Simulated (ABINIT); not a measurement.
# Elastic calculation of Si (part 1 of 2)

The run: elastic calculation of Si (2 atoms in the cell). Method and program: Kohn-Sham DFT of a periodic cell, PBEsol, PseudoDojo NC SR PBEsol v0.4 stringent, no spin polarisation (ABINIT 10.8.3).

The structure derives from a Materials Project entry.

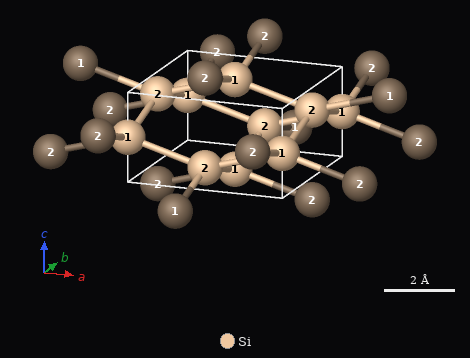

*The structure as given in the input (ball-and-stick view of the cell 2 times as large as that of the calculation, set on its symmetry axes, seen slightly off an axis; neighbours outside the cell are drawn fainter; atoms are numbered from 1 in the order of the input).*

## Summary

```json
{"quantity": "outcome", "value": "converged"}
{"quantity": "space group (tolerance 0.01 Å)", "value": "I4₁/amd (141)"}
{"quantity": "electrons treated", "value": "8"}
{"quantity": "free energy", "value": "−229.9149 eV"}
{"quantity": "Fermi energy of the self-consistent step", "value": "7.708 eV"}
{"quantity": "gap on the k-point mesh", "value": "none (metallic)"}
{"quantity": "pressure", "value": "0.00 GPa"}
{"quantity": "largest force (length of the vector)", "value": "under 0.001 eV/Å"}
{"quantity": "hardware", "value": "1 thread of Arm Neoverse V1, 24 GiB of memory available, shared host"}
{"quantity": "wall time", "value": "3.7 min"}
{"quantity": "peak memory", "value": "0.17 GiB"}
```

The settings depart from the standard set-up of this series, which can bear on the numbers. Points of doubt noted for this run: k mesh coarse for metal response.

## Input file
```
# Datasets
ndtset 2

# Pseudopotentials
pp_dirpath "./"
pseudos "Si.upf"

# Structure
acell 6.8307524264 6.8307524264 6.8307524264
rprim
    -0.6570454492     0.6570454492     0.3695707719
     0.6570454492    -0.6570454492     0.3695707719
     0.6570454492     0.6570454492    -0.3695707719
ntypat 1
znucl 14
natom 2
typat 1 1
chkprim 0
chksymtnons 0
tolsym 1.0e-6
xred
            1/2            1/2            0.0
            1/4            3/4            1/2

# Plane-wave basis
ecut 18.0
ecutsm 0.5

# k points
ngkpt 8 8 8
nshiftk 1
shiftk 0.0 0.0 0.0

# Exchange and correlation
ixc -116133

# Bands and occupations
nband 12
occopt 3
tsmear 0.05 eV

# SCF cycle
nstep 80

# Output
prteig 0
prtebands 0
prtwf 0
prtden 0
prtpot 0

# Dataset 1: ground state
kptopt1 1
tolvrs1 1.0e-15
prtwf1 1
tolwfr1 1.0e-14
nbdbuf1 4
nline1 6

# Dataset 2: response at q = 0 to atomic displacements, strain
rfphon2 1
rfstrs2 3
rfatpol2 1 2
rfdir2 1 1 1
getwfk2 1
kptopt2 2
nqpt2 1
qpt2 0.0 0.0 0.0
tolvrs2 1.0e-8
```

## File mrgddb.in
```
merged_DDB
Si
2
runo_DS1_DDB
runo_DS2_DDB
```

## File anaddb.abi
```
ddb_filepath "merged_DDB"
output_file "anaddb.abo"
outdata_prefix "ana"
asr 2
chneut 0
dipdip 0
dieflag 0
enunit 0
elaflag 3
instrflag 1
eivec 1
nph1l 1
qph1l 0.0 0.0 0.0 1.0
```

Launch command:
```bash
abinit run.abi > log 2>&1
mrgddb < mrgddb.in > mrgddb.log 2>&1
anaddb anaddb.abi > anaddb.log 2>&1
```

## The program's output
```
.Version 10.8.3 of ABINIT
 DATASET    1 : space group I4_1/a m d (#141); Bravais tI (body-center tetrag.)
================================================================================
 Values of the parameters that define the memory need for DATASET  1.
     intxc =       0    ionmov =       0      iscf =       7    lmnmax =       6
     lnmax =       6     mgfft =      30  mpssoang =       3    mqgrid =    3001
     natom =       2  nloc_mem =       1    nspden =       1   nspinor =       1
    nsppol =       1      nsym =      16    n1xccc =    2501    ntypat =       1
    occopt =       3   xclevel =       2
       mpw =         754          nfft =       27000          nkpt =          59
================================================================================
================================================================================

 DATASET    2 : space group I4_1/a m d (#141); Bravais tI (body-center tetrag.)
================================================================================
 Values of the parameters that define the memory need for DATASET  2 (RF).
     intxc =       0      iscf =       7    lmnmax =       6     lnmax =       6
     mgfft =      30  mpssoang =       3    mqgrid =    3001     natom =       2
  nloc_mem =       1    nspden =       1   nspinor =       1    nsppol =       1
      nsym =      16    n1xccc =    2501    ntypat =       1    occopt =       3
   xclevel =       2
      nfft =       27000          nkpt =         260
================================================================================
================================================================================

--------------------------------------------------------------------------------
------------- Echo of variables that govern the present computation ------------
--------------------------------------------------------------------------------
 -outvars: echo values of preprocessed input variables --------
            acell      6.8307524264E+00  6.8307524264E+00  6.8307524264E+00 Bohr
              amu      2.80855000E+01
          chkprim           0
      chksymtnons           0
             ecut      1.80000000E+01 Hartree
           ecutsm      5.00000000E-01 Hartree
           getwfk1          0
           getwfk2          1
                       outvar_i_n : Printing only first  50 k-points.
              ixc     -116133
           jdtset        1    2
                       outvar_i_n : Printing only first  50 k-points.
           kptopt1          1
           kptopt2          2
         kptrlatt        8    0    0      0    8    0      0    0    8
          kptrlen      4.03911432E+01
            natom           2
            nband1         12
            nband2         12
           nbdbuf1          4
           nbdbuf2          2
           ndtset           2
            ngfft          30      30      30
             nkpt1         59
             nkpt2        260
            nline1          6
            nline2          4
             nqpt1          0
             nqpt2          1
            nstep          80
             nsym          16
           ntypat           1
                       prtocc : prtvol=0, do not print more k-points.
                       prtocc : prtvol=0, do not print more k-points.
           occopt           3
        optdriver1          0
        optdriver2          1
           prtden           0
        prtebands           0
           prteig           0
            prtwf1          1
            prtwf2          0
           rfphon1          0
           rfphon2          1
           rfstrs1          0
           rfstrs2          3
            rprim     -6.5704544920E-01  6.5704544920E-01  3.6957077190E-01
                       6.5704544920E-01 -6.5704544920E-01  3.6957077190E-01
                       6.5704544920E-01  6.5704544920E-01 -3.6957077190E-01
          spgroup         141
           tolsym      1.00000000E-06
           tolvrs1     1.00000000E-15
           tolvrs2     1.00000000E-08
           tolwfr1     1.00000000E-14
           tolwfr2     0.00000000E+00
           tsmear      1.83746611E-03 Hartree
            typat      1  1
                       outvars : Printing only first  50 k-points.
           xangst     -1.4430314699E-16  6.2021767479E-17  1.3358795289E+00
                       2.3750080685E+00  1.0316245723E-16  6.6793976446E-01
            xcart     -2.7269342691E-16  1.1720415438E-16  2.5244464469E+00
                       4.4881147964E+00  1.9494879065E-16  1.2622232234E+00
             xred      5.0000000000E-01  5.0000000000E-01 -1.7322336837E-17
                       2.5000000000E-01  7.5000000000E-01  5.0000000000E-01
            znucl       14.00000

================================================================================

 chkinp: Checking input parameters for consistency, jdtset=   1.

 chkinp: Checking input parameters for consistency, jdtset=   2.

================================================================================
== DATASET  1 ==================================================================

--- !DatasetInfo
iteration_state: {dtset: 1, }
dimensions: {natom: 2, nkpt: 59, mband: 12, nsppol: 1, nspinor: 1, nspden: 1, mpw: 754, }
cutoff_energies: {ecut:  18.0, pawecutdg:  -1.0, }
electrons: {nelect:   8.00000000E+00, charge:   0.00000000E+00, occopt:   3.00000000E+00, tsmear:   1.83746611E-03, }
meta: {optdriver: 0, ionmov: 0, optcell: 0, iscf: 7, paral_kgb: 0, }
...

 Real(R)+Recip(G) space primitive vectors, cartesian coordinates (Bohr,Bohr^-1):
 R(1)= -4.4881148  4.4881148  2.5244464  G(1)=  0.0000000  0.1114054  0.1980632
 R(2)=  4.4881148 -4.4881148  2.5244464  G(2)=  0.1114054  0.0000000  0.1980632
 R(3)=  4.4881148  4.4881148 -2.5244464  G(3)=  0.1114054  0.1114054  0.0000000
 Unit cell volume ucvol=  2.0340146E+02 bohr^3
 Angles (23,13,12)=  9.78501414E+01  9.78501414E+01  1.36621704E+02 degrees

 getcut: wavevector=  0.0000  0.0000  0.0000  ngfft=  30  30  30
         ecut(hartree)=     18.000   => boxcut(ratio)=   2.29970

 getcut : COMMENT -
  Note that boxcut > 2.2 ; recall that boxcut=Gcut(box)/Gcut(sphere) = 2
  is sufficient for exact treatment of convolution.
  Such a large boxcut is a waste : you could raise ecut
  e.g. ecut=   23.798745 Hartrees makes boxcut=2

--- Pseudopotential description ------------------------------------------------
- pspini: atom type   1  psp file is ./Si.upf
  14.00000   4.00000  180301                  znucl, zion, pspdat
12 -116133 2 -1 1510                          pspcod,pspxc,lmax,lloc,mmax
     nproj     2     2     2

   1.25834986E+02                                ecore*ucvol(ha*bohr**3)
--------------------------------------------------------------------------------

================================================================================

--- !BeginCycle
iteration_state: {dtset: 1, }
solver: {iscf: 7, nstep: 80, nline: 6, wfoptalg: 0, }
tolerances: {tolwfr: 1.00E-14, tolvrs: 1.00E-15, }
...

     iter   Etot(hartree)      deltaE(h)  residm     vres2
 ETOT  1  -8.4450627960204    -8.445E+00 1.287E-02 8.535E-01
 ETOT  2  -8.4492132474215    -4.150E-03 8.090E-08 1.953E-02
 ETOT  3  -8.4492158957332    -2.648E-06 1.048E-07 1.434E-04
 ETOT  4  -8.4492159231642    -2.743E-08 1.541E-09 1.043E-06
 ETOT  5  -8.4492159233107    -1.464E-10 9.063E-12 4.271E-09
 ETOT  6  -8.4492159233112    -5.453E-13 2.868E-14 7.900E-12
 ETOT  7  -8.4492159233112     1.599E-14 9.714E-15 5.625E-14
 ETOT  8  -8.4492159233112     2.842E-14 9.733E-15 4.539E-16

 At SCF step    8  max residual=  9.73E-15 < tolwfr=  1.00E-14 AND vres2   =  4.54E-16 < tolvrs=  1.00E-15 =>converged.

 Cartesian components of stress tensor (hartree/bohr^3)
  sigma(1 1)=  4.25234543E-08  sigma(3 2)=  0.00000000E+00
  sigma(2 2)=  4.25234543E-08  sigma(3 1)=  0.00000000E+00
  sigma(3 3)=  4.06946554E-08  sigma(2 1)=  0.00000000E+00

--- !ResultsGS
iteration_state: {dtset: 1, }
comment   : Summary of ground state results
lattice_vectors:
- [ -4.4881148,   4.4881148,   2.5244464, ]
- [  4.4881148,  -4.4881148,   2.5244464, ]
- [  4.4881148,   4.4881148,  -2.5244464, ]
lattice_lengths: [   6.83075,    6.83075,    6.83075, ]
lattice_angles: [ 97.850,  97.850, 136.622, ] # degrees, (23, 13, 12)
lattice_volume:   2.0340146E+02
convergence: {deltae:  2.842E-14, res2:  4.539E-16, residm:  9.733E-15, diffor: null, }
etotal    :  -8.44921592E+00
entropy   :   0.00000000E+00
fermie    :   2.83264133E-01
cartesian_stress_tensor: # hartree/bohr^3
- [  4.25234543E-08,   0.00000000E+00,   0.00000000E+00, ]
- [  0.00000000E+00,   4.25234543E-08,   0.00000000E+00, ]
- [  0.00000000E+00,   0.00000000E+00,   4.06946554E-08, ]
pressure_GPa:  -1.2331E-03
xred      :
- [  5.0000E-01,   5.0000E-01,  -1.7322E-17, Si]
- [  2.5000E-01,   7.5000E-01,   5.0000E-01, Si]
cartesian_forces: # hartree/bohr
- [ -0.00000000E+00,  -0.00000000E+00,  -0.00000000E+00, ]
- [ -0.00000000E+00,  -0.00000000E+00,  -0.00000000E+00, ]
force_length_stats: {min:   0.00000000E+00, max:   0.00000000E+00, mean:   0.00000000E+00, }
...

 Integrated electronic density in atomic spheres:
 ------------------------------------------------
 Atom  Sphere_radius  Integrated_density
    1        2.00000          1.73431090
    2        2.00000          1.72394259
================================================================================

 ----iterations are completed or convergence reached----

 Mean square residual over all n,k,spin=   14.854E-16; max=  97.333E-16
 reduced coordinates (array xred) for    2 atoms
       0.500000000000      0.500000000000     -0.000000000000
       0.250000000000      0.750000000000      0.500000000000
 rms dE/dt=  0.0000E+00; max dE/dt=  0.0000E+00; dE/dt below (all hartree)
    1       0.000000000000      0.000000000000      0.000000000000
    2       0.000000000000      0.000000000000      0.000000000000

 cartesian coordinates (angstrom) at end:
    1     -0.00000000000000     0.00000000000000     1.33587952892896
    2      2.37500806854855     0.00000000000000     0.66793976446448

 cartesian forces (hartree/bohr) at end:
    1     -0.00000000000000    -0.00000000000000    -0.00000000000000
    2     -0.00000000000000    -0.00000000000000    -0.00000000000000
 frms,max,avg= 0.0000000E+00 0.0000000E+00   0.000E+00  0.000E+00  0.000E+00 h/b

 cartesian forces (eV/Angstrom) at end:
    1     -0.00000000000000    -0.00000000000000    -0.00000000000000
    2     -0.00000000000000    -0.00000000000000    -0.00000000000000
 frms,max,avg= 0.0000000E+00 0.0000000E+00   0.000E+00  0.000E+00  0.000E+00 e/A
 length scales=  6.830752426400  6.830752426400  6.830752426400 bohr
              =  3.614678514919  3.614678514919  3.614678514919 angstroms
 Fermi (or HOMO) energy (hartree) =   0.28326   Average Vxc (hartree)=  -0.39833
 Eigenvalues (hartree) for nkpt=  59  k points:
 kpt#   1, nband= 12, wtk=  0.00195, kpt=  0.0000  0.0000  0.0000 (reduced coord)
  -0.22669    0.19348    0.19348    0.21883    0.33866    0.55723    0.61110    0.61508
   0.61508    0.65865    0.67194    0.75869
      occupation numbers for kpt#   1
   2.00000    2.00000    2.00000    2.00000    0.00000    0.00000    0.00000    0.00000
   0.00000    0.00000    0.00000    0.00000
 prteigrs : prtvol=0 or 1, do not print more k-points.

--- !EnergyTerms
iteration_state     : {dtset: 1, }
comment             : Components of total free energy in Hartree
kinetic             :  3.12669068747682E+00
hartree             :  8.53739313492446E-02
xc                  : -3.12262096069905E+00
Ewald energy        : -9.79544429353975E+00
psp_core            :  6.18653304337693E-01
local_psp           : -5.79694371944447E-01
non_local_psp       :  1.21817285639106E+00
internal            : -8.44886884662844E+00
'-kT*entropy'       : -3.47076682745063E-04
total_energy        : -8.44921592331118E+00
total_energy_eV     : -2.29914877964914E+02
band_energy         :  6.44035341545495E-01
...

 Cartesian components of stress tensor (hartree/bohr^3)
  sigma(1 1)=  4.25234543E-08  sigma(3 2)=  0.00000000E+00
  sigma(2 2)=  4.25234543E-08  sigma(3 1)=  0.00000000E+00
  sigma(3 3)=  4.06946554E-08  sigma(2 1)=  0.00000000E+00

-Cartesian components of stress tensor (GPa)         [Pressure= -1.2331E-03 GPa]
- sigma(1 1)=  1.25108322E-03  sigma(3 2)=  0.00000000E+00
- sigma(2 2)=  1.25108322E-03  sigma(3 1)=  0.00000000E+00
- sigma(3 3)=  1.19727810E-03  sigma(2 1)=  0.00000000E+00

================================================================================
== DATASET  2 ==================================================================

--- !DatasetInfo
iteration_state: {dtset: 2, }
dimensions: {natom: 2, nkpt: 260, mband: 12, nsppol: 1, nspinor: 1, nspden: 1, mpw: 757, }
cutoff_energies: {ecut:  18.0, pawecutdg:  -1.0, }
electrons: {nelect:   8.00000000E+00, charge:   0.00000000E+00, occopt:   3.00000000E+00, tsmear:   1.83746611E-03, }
meta: {optdriver: 1, rfphon: 1, rfstrs: 3, }
...

 mkfilename : getwfk/=0, take file _WFK from output of DATASET   1.
```
